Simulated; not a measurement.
# GdIn₃: electron bands by spin

GdIn₃ in the cubic space group Pm3̄m, a = 4.639 Å. Computed with LDA+U (a plane-wave cutoff of 420 eV and 8 × 8 × 8 k-points). The cell of 4 atoms carries a moment of 7.15 μB. Zero is the Fermi level, the same for both spins.

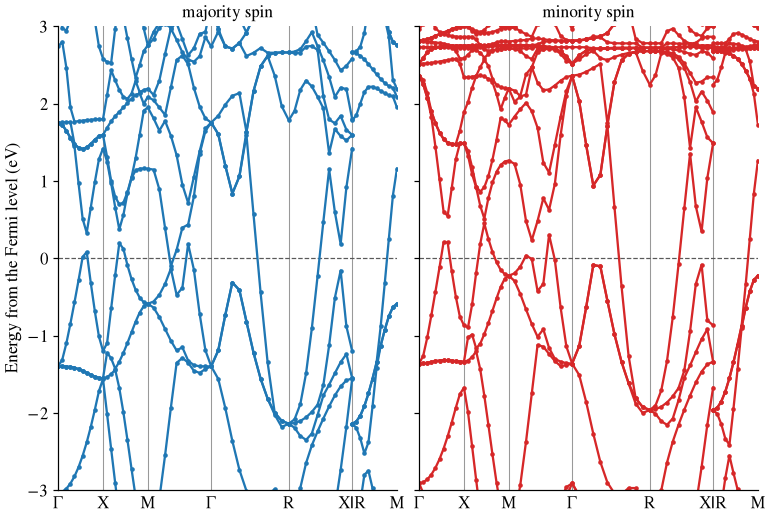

Two majority bands cross the Fermi level. Two minority bands cross the Fermi level. The bands are those of this one magnetic state; whether another order of the moments lies lower isn't tested here. No spin–orbit coupling is included, which for In changes the bands noticeably. The structure is taken as given: this run doesn't tell whether it is the form that the compound takes at room conditions.

The run (SCF, bands and DOS, LDA+U, spin-polarised, GdIn3, 4 atoms, k-mesh 8×8×8, cutoff 420 eV, dense mesh 12×12×12) took 23 s on 4 threads of AMD EPYC 7B13 (Zen 3), shared host.
